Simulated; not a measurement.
**Moving the knobs of a GW run on SnS (Pnma)**

Aim: change settings of a G0W0 run on SnS (Pnma) and see what moves.

Program: an electronic-structure code. Level of theory: G0W0 on PBE, plane waves, PAW. Results are calculated unless marked as measured.

### 1. The starting structure

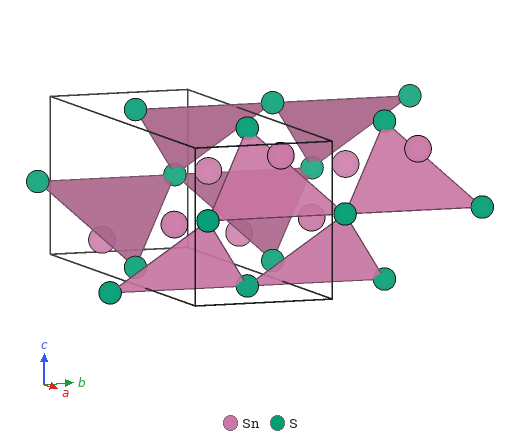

The cell as given, slightly off an axis (tin pink, sulfur teal). 1×2×1 cells are drawn. Some periodic images of atoms are drawn too.

The cell and positions come from the Crystallography Open Database and are kept as given unless a step says otherwise. The default PAW set here is soft_2. Its files were made with PBE.

### 2. The base run: 2×4×4 mesh, 493 empty bands, screening to 108 eV

G0W0 replaces the xc potential by the self-energy, built once from these orbitals. Only a window of levels is corrected, while the sums run over the empty bands that the input names.

input.yaml reads:

```yaml
crystal:
  lattice:
    - [11.2, 0.0, 0.0]
    - [0.0, 3.987, 0.0]
    - [0.0, 0.0, 4.334]
  atoms:
    - { symbol: Sn, position: [0.1194, 0.25, 0.1198] }
    - { symbol: Sn, position: [0.3806, 0.75, 0.6198] }
    - { symbol: Sn, position: [0.6194, 0.25, 0.3802] }
    - { symbol: Sn, position: [0.8806, 0.75, 0.8802] }
    - { symbol: S, position: [0.8508, 0.25, 0.4793] }
    - { symbol: S, position: [0.6492, 0.75, 0.9793] }
    - { symbol: S, position: [0.3508, 0.25, 0.0207] }
    - { symbol: S, position: [0.1492, 0.75, 0.5207] }
kpoints:
  mp_grid: { grid: [2, 4, 4] }
hamiltonian:
  xc: pbe
scf:
  occupations: { method: fixed }
gw:
  n_empty_bands: 493
  ecut_chi: 108
  qp_bands: [v2, c2]
  qp_kpoints: band_edges
  screening: { model: contour_deformation }
```

Command:

```console
$ dft run input.yaml --threads 2 --pin off --max-ram 92160MiB --backend cuda --events-out ev --progress --plain --runs-dir out --devices 1 --max-vram 13GiB  # rebuilt from the run's record
```

Numbers of over 12 decimals in the logs are rounded to 6 here.

What it wrote:

```text
GPUs: using 1 of 1 available (devices: 1).
Engine: dft, x86_64-unknown-linux-gnu
Pseudopotentials: kind: paw
Pseudopotential: Sn, paw, valence charge 14, recommended cutoff 420 eV (normal), Sn.paw
Pseudopotential: S, paw, valence charge 6, recommended cutoff 420 eV (normal), S.paw
Functional definition: PBE
  parameter kappa = 0.804
  parameter beta = 0.066725
  exchange = pbe_x(kappa = kappa, mu = beta*pi^2/3)
  correlation = pbe_c(beta = beta)
device memory: the entry about to start is reckoned to put 1.9 GiB on a device that reports 57.0 GiB free (of which the cap on the GPU budget leaves the run 13.0 GiB)
GPU FFT provider: cuFFT
GPU libraries: cuBLAS 13.8.2, cuFFT 12.4.0, cuSOLVER 12.3.4
Crystal: 8 atoms, lattice volume = 193.532 Å³
Basis set: ecut = 420 eV, 3783 PW (Γ)
Bands: 48, of which v1, the nominal top of the filled ones, is band 40 counted from 1 (39 counted from 0)
Symmetry: 8 space group operations
Space group: Pnma (ITA 62), of the structure as read, at distance tolerance 5.8e-5 Å
k-points: 18 of 32
Non-local potential: Sn, projectors of the file, l = 0: 2, l = 1: 2, l = 2: 2, l = 3: 2
Non-local potential: S, projectors of the file, l = 0: 2, l = 1: 2, l = 2: 2
PAW form: soft (Blöchl's): semilocal exchange-correlation on the pseudo side does not see the compensation charge
PAW one-centre angular grid: Sn, 590 points (default); XC on 64 Gauss nodes
PAW one-centre angular grid: S, 110 points (default); XC on 64 Gauss nodes
Initial density: superposition of atomic densities (neutral atoms: chi_scale 0, normalization atom), corrected by the library's trained network
Initial wavefunctions: pseudopotential atomic-orbital guess
GPU buffer pool allocated for 60750 grid points (all kernels)
GPU transforms: local potential and band sums: pruned to the plane-wave sphere, on 75×27×30
Functional: x = pbe(κ = 0.804, μ = 0.219515), c = pbe(β = 0.066725)
SCF iter   1: F=—  HF=-27708.697787 eV  |F-HF|=—  |Δ(HF+E_count)|=         —  Δρ=1.55e-3  dr2=6.80e-3  ethr=1.77e-3  ⟨swp⟩=4.7  Hψ=2938  notcnv=0  defer=99
preconditioner: auto → Resta (q_TF=auto, 2.355 Å⁻¹)  ε∞=3.2  [insulator: Δε(μ)=0.979 eV  Ē_g=16.259 eV  n_scr=48 (ndim 8)  ℏωp=23.9 eV  f_vac=0.000  ε∞_Penn≈3.2]
SCF iter   2: F=—  HF=-27708.694320 eV  |F-HF|=—  |Δ(HF+E_count)|=   3.47e-3  Δρ=6.71e-4  dr2=5.91e-4  ethr=8.50e-6  ⟨swp⟩=2.7  Hψ=1795  notcnv=0  defer=103
SCF iter   3: F=—  HF=-27708.694637 eV  |F-HF|=—  |Δ(HF+E_count)|=   3.17e-4  Δρ=3.49e-4  dr2=1.49e-4  ethr=7.39e-7  ⟨swp⟩=2.6  Hψ=1565  notcnv=0  defer=103
SCF iter   4: F=—  HF=-27708.694839 eV  |F-HF|=—  |Δ(HF+E_count)|=   2.02e-4  Δρ=6.57e-5  dr2=6.67e-6  ethr=1.87e-7  ⟨swp⟩=2.0  Hψ=1121  notcnv=0  defer=80
[...]
E_xc         = -1921.410298
  E_vxc        = -736.144904  (∫ρ·V_xc dr)
  E_paw        = -18936.431122  (= ΣΔE_a)
  E_vpaw       = -1424.298449  (= ΣTr[D̂ρ^β])
  E_aug_tail   = 0.000005  (compensation charges beyond the density's cutoff)
  E_ewald      = -6155.470652
  E_smearing   = -0.000000  (= −TS)
  E_closure    = 0.000000  (closes the sum)
  Σ components = -27708.694846   (vs F -27708.694846, Δ=0.00e0)
--- Band table (eV; the first three rows and the last of 18) ---
  k-point 0: bands = [... 36 lower, 6.3685, 7.0867, 7.4820, 7.7446, 9.2216, 11.2101, 11.2567, 11.3265, ... 4 higher]
  k-point 1: bands = [... 36 lower, 6.9298, 7.1258, 7.7107, 8.0019, 9.6840, 9.7823, 10.7687, 10.8885, ... 4 higher]
  k-point 2: bands = [... 36 lower, 7.3062, 7.3062, 8.1938, 8.1938, 9.7886, 9.7886, 10.2701, 10.2701, ... 4 higher]
  k-point 17: bands = [... 36 lower, 6.6208, 6.6208, 6.6208, 6.6208, 10.9260, 10.9260, 10.9260, 10.9260, ... 4 higher]
--- G₀W₀: contour deformation, 7 samples at zero and on the imaginary axis and 1 off it, 32 q-points, 493 empty bands' worth ---
  eigenvalues of the whole cell's RPA ε∞ on this k-mesh (on a slab, of 1 + 4πα/V) = 12.5184, 13.1571, 17.3750; static W/v taken at q = 0 is 0.072114
  bands read: the sum over 533 bands ends inside a degenerate multiplet in 14 slots, whose members it reads at an even weight; the widest, k=15: bands 533 to 536 (counted from 1) at 1/4 each
  gw.qp_kpoints: band_edges: 10 of 18 stored k-points solved, in 1 pass; an edge of the gap read off the rows below is read off those points alone
    valence top: of the k-points left out ik 13 came nearest to being solved in a further pass, in band 40 (counted from 1, as in the quasiparticle table): it holds the edge there only if its correction is more favourable than any solved in that band by at least 0.564 eV; those differ by 0.143 eV
    conduction bottom: of the k-points left out ik 5 came nearest to being solved in a further pass, in band 41 (counted from 1, as in the quasiparticle table): it holds the edge there only if its correction is more favourable than any solved in that band by at least 0.683 eV; those differ by 0.071 eV
    ik  band        ε_KS         Σx   Σc(E_QP)       V_xc       Z   E_QP_lin       E_QP  E_QP is
     0    39      7.4820   -16.8428     1.7174   -14.7604  0.7350     7.1141     7.1170  root
     0    40      7.7446   -16.7957     1.4150   -15.0590  0.7397     7.4209     7.4229  root
     0    41      9.2216    -8.2328    -3.4552   -11.7273  0.7775     9.2609     9.2608  root
     0    42     11.2101    -6.8479    -4.1265   -11.0023  0.7641    11.2380    11.2379  root
     1    39      7.7107   -16.3673     1.1813   -14.8733  0.7440     7.3962     7.3980  root
     1    40      8.0019   -16.5083     0.9077   -15.3126  0.7485     7.7126     7.7139  root
     1    41      9.6840    -8.4111    -3.6314   -12.1286  0.7731     9.7703     9.7701  root
     1    42      9.7823    -8.7101    -3.5513   -12.3099  0.7735     9.8308     9.8308  root
[...]
15    39      7.1934   -15.4274     1.1363   -13.9044  0.7478     6.8038     6.8068  root
    15    40      7.1934   -15.4274     1.1363   -13.9044  0.7478     6.8038     6.8068  root
    15    41      9.9287    -9.4222    -3.5346   -13.0351  0.7666    10.0071    10.0070  root
    15    42      9.9287    -9.4222    -3.5346   -13.0351  0.7666    10.0071    10.0070  root
[key lines of the parts left out:]
SCF converged after 6 iterations
Free energy (F): -27708.694846 eV
Fermi energy:    8.232163 eV
```

It took 40 s on 1 × NVIDIA H100 80GB HBM3 (shared by 6 runs) with 2 threads of AMD EPYC 7R13 (Zen 3), shared host; peak memory 2.5 GiB.

The column dr2 measures how far the density is from self-consistency, as an energy; F and HF (Harris–Foulkes) agree once it is small.

Numbers from this step:

```yaml
bands_summed: 533
rpa_eps_infinity_on_this_mesh_eigenvalues: 12.52, 13.16, 17.38
plane_waves_in_the_screening_matrix: 491
q_points_in_the_mesh: 32
g0w0_gap_on_the_mesh: 1.282 eV
k_of_the_valence_top: -0.5, 0, -0.5
k_of_the_conduction_bottom: 0, 0, 0
starting_gap_on_the_mesh: 0.9894 eV
z_at_the_valence_top: 0.7573
z_at_the_conduction_bottom: 0.7775
least_direct_g0w0_gap_on_the_computed_points: 1.733 eV
```

The gap on the mesh goes from 0.99 eV to 1.28 eV, a correction of +0.29 eV. Between the two edge states, bare exchange in place of the xc potential would open the gap by 4.16 eV, and correlation takes back 3.87 eV.

### 3. Variant: low screening cutoff

input.yaml, as its differences from that of step 2:

```diff
@@ -21,4 +21,4 @@
 gw:
-  n_empty_bands: 493
-  ecut_chi: 108
+  n_empty_bands: 577
+  ecut_chi: 40
   qp_bands: [v2, c2]
```

What it wrote:

```text
GPUs: using 1 of 1 available (devices: 1).
[...]
GPU FFT provider: cuFFT
GPU libraries: cuBLAS 13.8.2, cuFFT 12.4.0, cuSOLVER 12.3.4
Crystal: 8 atoms, lattice volume = 193.532 Å³
Basis set: ecut = 420 eV, 3783 PW (Γ)
Bands: 48, of which v1, the nominal top of the filled ones, is band 40 counted from 1 (39 counted from 0)
[... 1 set-up line as in the run before ...]
[...]
k-points: 18 of 32
[...]
GPU buffer pool allocated for 60750 grid points (all kernels)
[...]
SCF iter   1: F=—  HF=-27708.697787 eV  |F-HF|=—  |Δ(HF+E_count)|=         —  Δρ=1.55e-3  dr2=6.80e-3  ethr=1.77e-3  ⟨swp⟩=4.7  Hψ=2938  notcnv=0  defer=99
[...]
SCF iter   6: F=-27708.694846 eV  HF=-27708.694846 eV  |F-HF|=3.04e-9  |Δ(HF+E_count)|=   1.77e-7  Δρ=3.09e-6  dr2=1.56e-8  ethr=1.25e-10  ⟨swp⟩=10.6  Hψ=3367  notcnv=0
SCF 1 converged in 6 iterations: F = -27708.694846 eV  dr2 = 1.56e-8
[...]
NSCF: frozen V_eff on 18 k-points
[...]
G₀W₀ screening: q 1/18
[... further progress lines ...]
SCF converged after 6 iterations
Free energy (F): -27708.694846 eV
[...]
Internal energy: -27708.694846 eV  (E = F + TS)
E sigma→0 (E₀):  -27708.694846 eV
Fermi energy:    8.232163 eV
[...]
--- Band table (eV; the first three rows and the last of 18) ---
  k-point 0: bands = [... 36 lower, 6.3685, 7.0867, 7.4820, 7.7446, 9.2216, 11.2101, 11.2567, 11.3265, ... 4 higher]
  k-point 1: bands = [... 36 lower, 6.9298, 7.1258, 7.7107, 8.0019, 9.6840, 9.7823, 10.7687, 10.8885, ... 4 higher]
  k-point 2: bands = [... 36 lower, 7.3062, 7.3062, 8.1938, 8.1938, 9.7886, 9.7886, 10.2701, 10.2701, ... 4 higher]
  k-point 17: bands = [... 36 lower, 6.6208, 6.6208, 6.6208, 6.6208, 10.9260, 10.9260, 10.9260, 10.9260, ... 4 higher]
[...]
0    39      7.4820   -16.8428     2.0043   -14.7604  0.7444     7.4038     7.4040  root
     0    40      7.7446   -16.7957     1.7230   -15.0590  0.7493     7.7309     7.7309  root
     0    41      9.2216    -8.2328    -3.2986   -11.7273  0.7810     9.4179     9.4174  root
     0    42     11.2101    -6.8479    -4.0463   -11.0023  0.7674    11.3183    11.3180  root
     1    39      7.7107   -16.3673     1.4822   -14.8733  0.7531     7.6988     7.6988  root
     1    40      8.0019   -16.5083     1.2343   -15.3126  0.7579     8.0406     8.0406  root
     1    41      9.6840    -8.4111    -3.4628   -12.1286  0.7771     9.9398     9.9388  root
     1    42      9.7823    -8.7101    -3.4101   -12.3099  0.7784     9.9725     9.9720  root
[...]
15    39      7.1934   -15.4274     1.3995   -13.9044  0.7548     7.0697     7.0699  root
    15    40      7.1934   -15.4274     1.3995   -13.9044  0.7548     7.0697     7.0699  root
    15    41      9.9287    -9.4222    -3.3468   -13.0351  0.7721    10.1959    10.1948  root
    15    42      9.9287    -9.4222    -3.3468   -13.0351  0.7721    10.1959    10.1948  root
```

It took 51 s on 1 × NVIDIA H100 80GB HBM3 (shared by 6 runs) with 2 threads; peak memory 2.2 GiB.

Against the base:

```
              setting  base  variant
          empty bands   493      577
screening cutoff (eV)   108       40
```

```
                                    quantity  variant   base
                    starting gap on the mesh    0.989  0.989
                        G0W0 gap on the mesh    1.105  1.282
least direct G0W0 gap on the computed points    1.515  1.733
                        Z at the valence top    0.766  0.757
                  Z at the conduction bottom    0.781  0.778
```

### 4. Variant: accuracy level

input.yaml, as its differences from that of step 3:

```diff
@@ -21,4 +21,4 @@
 gw:
-  n_empty_bands: 577
-  ecut_chi: 40
+  n_empty_bands: 439
+  ecut_chi: 100
   qp_bands: [v2, c2]
@@ -26 +26,2 @@
   screening: { model: contour_deformation }
+accuracy: high
```

What it wrote:

```text
GPUs: using 1 of 1 available (devices: 1).
[...]
GPU FFT provider: cuFFT
GPU libraries: cuBLAS 13.8.2, cuFFT 12.4.0, cuSOLVER 12.3.4
Crystal: 8 atoms, lattice volume = 193.532 Å³
Basis set: ecut = 420 eV, 3783 PW (Γ)
Bands: 48, of which v1, the nominal top of the filled ones, is band 40 counted from 1 (39 counted from 0)
[... 1 set-up line as in the run before ...]
[...]
k-points: 18 of 32
[...]
GPU buffer pool allocated for 103680 grid points (all kernels)
[...]
SCF iter   1: F=—  HF=-27708.697813 eV  |F-HF|=—  |Δ(HF+E_count)|=         —  Δρ=1.55e-3  dr2=6.80e-3  ethr=1.77e-3  ⟨swp⟩=4.7  Hψ=2938  notcnv=0  defer=99
[...]
SCF iter   6: F=-27708.694875 eV  HF=-27708.694875 eV  |F-HF|=3.19e-9  |Δ(HF+E_count)|=   1.76e-7  Δρ=3.11e-6  dr2=1.58e-8  ethr=1.25e-10  ⟨swp⟩=10.6  Hψ=3370  notcnv=0
SCF 1 converged in 6 iterations: F = -27708.694875 eV  dr2 = 1.58e-8
[...]
G₀W₀ screening: q 1/18
[... further progress lines ...]
SCF converged after 6 iterations
Free energy (F): -27708.694875 eV
[...]
Internal energy: -27708.694875 eV  (E = F + TS)
E sigma→0 (E₀):  -27708.694875 eV
Fermi energy:    8.232176 eV
[...]
--- Band table (eV; the first three rows and the last of 18) ---
  k-point 0: bands = [... 36 lower, 6.3685, 7.0867, 7.4820, 7.7446, 9.2216, 11.2101, 11.2567, 11.3265, ... 4 higher]
  k-point 1: bands = [... 36 lower, 6.9298, 7.1258, 7.7107, 8.0020, 9.6840, 9.7823, 10.7687, 10.8885, ... 4 higher]
  k-point 2: bands = [... 36 lower, 7.3062, 7.3062, 8.1938, 8.1938, 9.7886, 9.7886, 10.2701, 10.2701, ... 4 higher]
  k-point 17: bands = [... 36 lower, 6.6208, 6.6208, 6.6208, 6.6208, 10.9260, 10.9260, 10.9260, 10.9260, ... 4 higher]
[...]
0    39      7.4820   -16.8428     1.7523   -14.7604  0.7354     7.1497     7.1518  root
     0    40      7.7446   -16.7957     1.4516   -15.0589  0.7401     7.4580     7.4595  root
     0    41      9.2216    -8.2328    -3.4312   -11.7272  0.7777     9.2849     9.2848  root
     0    42     11.2101    -6.8479    -4.1053   -11.0022  0.7652    11.2591    11.2591  root
     1    39      7.7107   -16.3673     1.2171   -14.8732  0.7444     7.4323     7.4337  root
     1    40      8.0020   -16.5083     0.9450   -15.3126  0.7489     7.7503     7.7512  root
     1    41      9.6840    -8.4111    -3.6058   -12.1286  0.7733     9.7959     9.7957  root
     1    42      9.7823    -8.7101    -3.5246   -12.3098  0.7737     9.8575     9.8574  root
[...]
15    39      7.1934   -15.4274     1.1672   -13.9044  0.7482     6.8350     6.8377  root
    15    40      7.1934   -15.4274     1.1672   -13.9044  0.7482     6.8350     6.8377  root
    15    41      9.9287    -9.4222    -3.5057   -13.0351  0.7668    10.0361    10.0359  root
    15    42      9.9287    -9.4222    -3.5057   -13.0351  0.7668    10.0361    10.0359  root
```

It took 45 s on 1 × NVIDIA H100 80GB HBM3 (shared by 6 runs) with 2 threads; peak memory 2.3 GiB.

The G0W0 gap on the mesh is 1.269 eV.

Against the base:

```
              setting  base  variant
          empty bands   493      439
screening cutoff (eV)   108      100
             accuracy     -     high
```

```
                                    quantity  variant   base
                    starting gap on the mesh    0.989  0.989
                        G0W0 gap on the mesh    1.269  1.282
least direct G0W0 gap on the computed points    1.720  1.733
                        Z at the valence top    0.758  0.757
                  Z at the conduction bottom    0.778  0.778
```

### 5. Outcome

| Quantity | Value |
| --- | --- |
| base | 1.28 eV, 40 s |
| low screening cutoff | 1.11 eV, 51 s |
| accuracy level | 1.27 eV, 45 s |

In words: Low screening cutoff: the gap moves by −0.18 eV; such settings are too crude to quote. The variant differs from the base in empty bands and screening cutoff together, so the change can't be laid to one of them. Accuracy level: the gap moves by −0.01 eV. The variant differs from the base in empty bands, screening cutoff and accuracy together, so the change can't be laid to one of them. All runs here use a coarse mesh and modest cutoffs; they test settings and are not final values. The 2×4×4 mesh is coarse for this cell (its supercell is 16 Å along the shortest edge). The RPA ε∞ on it, from the PBE start, is 12.52, 13.16 and 17.38; such meshes misread the long-range screening, most where the gap is narrow. The many-body steps are scalar-relativistic: spin-orbit coupling is not in them.

[Paths, hosts, dates, memory and timing lines, banners, echoed tables and standing remarks are left out of the program output.]

[Logs are printed without paths, hosts, clocks, repeated set-up lines and the standing remarks that a program may print on its own settings, such as how far it seeks lower states.]

[Runs of the session that timed out or met a known fault of the program may be left out.]

[Cells called generated may have been cut or substituted from an entry of the Crystallography Open Database or the Materials Project.]

[Hosts, paths, dates, database ids (printed as entryN), source tags and the programs' standing remarks are cut or masked in the printed files.]
